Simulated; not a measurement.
**Single-point calculation of Al₅Cu₃ (part 1 of 3)**

Al₅Cu₃ (slab, 16 atoms in the cell), computed with DFT, r2SCAN, plane waves, PAW, no spin polarisation.

The structure derives from a Materials Project entry. Figures and captions count atoms from 1; the log counts them from 0 in places.

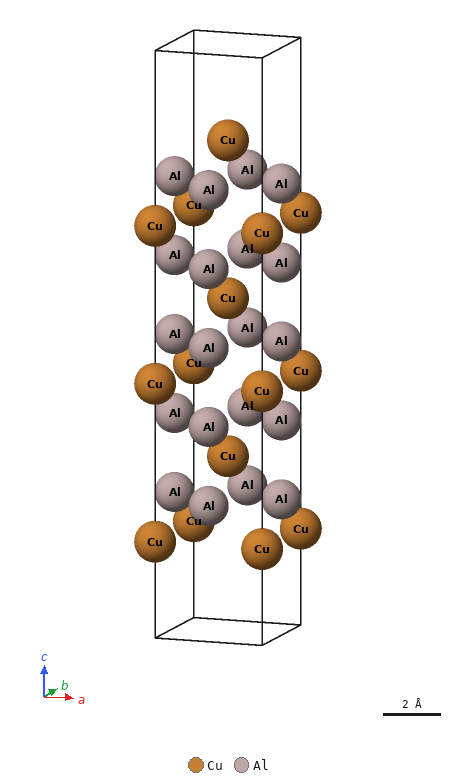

**Figure 1.** The input geometry (spheres-only view of the cell of the calculation, with the vacuum cut short, seen slightly off an axis). An atom can appear more than once, as a periodic image.

**Input file**
```yaml
crystal:
  lattice:
    - [4.0547150342, 0.0, 0.0]
    - [0.0, 4.0547150342, 0.0]
    - [0.0, 0.0, 29.3349375743]
  atoms:
    - { symbol: Cu, position: [0.0, 0.0, 0.2556678357] }
    - { symbol: Al, position: [0.0, 0.5, 0.3045342686] }
    - { symbol: Al, position: [0.5, 0.0, 0.3045342686] }
    - { symbol: Cu, position: [0.5, 0.5, 0.3534007014] }
    - { symbol: Al, position: [0.5, 0.0, 0.4022671343] }
    - { symbol: Al, position: [0.0, 0.5, 0.4022671343] }
    - { symbol: Cu, position: [0.0, 0.0, 0.4511335671] }
    - { symbol: Al, position: [0.0, 0.5, 0.5] }
    - { symbol: Al, position: [0.5, 0.0, 0.5] }
    - { symbol: Cu, position: [0.5, 0.5, 0.5488664329] }
    - { symbol: Al, position: [0.5, 0.0, 0.5977328657] }
    - { symbol: Al, position: [0.0, 0.5, 0.5977328657] }
    - { symbol: Cu, position: [0.0, 0.0, 0.6465992986] }
    - { symbol: Al, position: [0.0, 0.5, 0.6954657314] }
    - { symbol: Al, position: [0.5, 0.0, 0.6954657314] }
    - { symbol: Cu, position: [0.5, 0.5, 0.7443321643] }
  symmetry: { detect: false }
basis:
  ecutwfc: 500
kpoints:
  mp_grid: { grid: [9, 9, 1] }
hamiltonian:
  xc: r2scan
scf:
  occupations: { method: tetrahedron }
  mixing: { preconditioner: kerker }
output:
  forces: true
  eigenvalues: true
  stress: true
efield:
  axis: 3
  dipole_correction: true
  ramp_width: 0.04
```

Hardware: 2 threads of Intel Xeon (Sapphire Rapids), 64 GiB of memory available, shared host.

Run as:
```bash
dft run input.yaml --threads 2 --pin off --max-ram 5120MiB --backend cpu --events-out ev --progress --plain --runs-dir out
```

**What the program printed**
```
Warning: output.forces, output.stress, relax.cell or npt_langevin: where a Kohn–Sham band that disperses or a degenerate level is filled in part under the method tetrahedron, the forces or the stress that this run publishes need not agree with its energy (scf.occupations.method in the input reference, under Limitations); prefer a smearing scheme for the forces or the stress
band count auto-derived: 89 (N_el = 144.0; filled up to band 72; 88 by the electrons, moments and atoms)
Engine: dft, x86_64-unknown-linux-gnu
Pseudopotentials: kind: paw
Pseudopotential: Cu, paw, valence charge 19, recommended cutoff 500 eV (meta_gga), Cu.paw
Pseudopotential: Al, paw, valence charge 3, recommended cutoff 500 eV (meta_gga), Al.paw
Functional definition: r2SCAN
  parameter k0 = 0.174
  parameter k1 = 0.065
  parameter a1 = 4.9479
  exchange = r2scan_x(k0 = k0, k1 = k1, a1 = a1)
  correlation = r2scan_c
Crystal: 16 atoms, lattice volume = 482.287 Å³
Basis set: ecut = 500 eV, 12323 PW (Γ), exchange–correlation on 120×120×864 points (64 copies of the dense FFT grid, shifted against one another)
Bands: 89, of which v1, the nominal top of the filled ones, is band 72 counted from 1 (71 counted from 0)
Symmetry: 1 space group operations
k-points: 41 of 81 (time reversal used)
Non-local potential: Cu, projectors of the file, l = 0: 3, l = 1: 2, l = 2: 3, l = 3: 1
Non-local potential: Al, projectors of the file, l = 0: 2, l = 1: 2, l = 2: 1
PAW form: soft (Blöchl's): semilocal exchange-correlation on the pseudo side does not see the compensation charge
PAW frozen core: Cu, regenerated for the run's functional (the file was generated under x = pbe(κ = 0.804, μ = 0.2195149727645171), c = pbe(β = 0.06672455060314922))
PAW frozen core: Al, regenerated for the run's functional (the file was generated under x = pbe(κ = 0.804, μ = 0.2195149727645171), c = pbe(β = 0.06672455060314922))
PAW one-centre angular grid: Cu, 590 points (default); XC on 160 Gauss nodes
PAW one-centre angular grid: Al, 302 points (default); XC on 160 Gauss nodes
Initial density: superposition of atomic densities (neutral atoms: chi_scale 0, normalization atom), corrected by the library's trained network
Initial wavefunctions: pseudopotential atomic-orbital guess
Functional: x = r2scan, c = r2scan; τ floored in thin density (d = 2e-4 eV/Å³)
```

Time and hardware: the run behind this (16 atoms in its input) needed 5.3 min of wall time on 2 threads of Intel Xeon Platinum 8488C (Sapphire Rapids). The machine was shared with other jobs. The program was a development build.
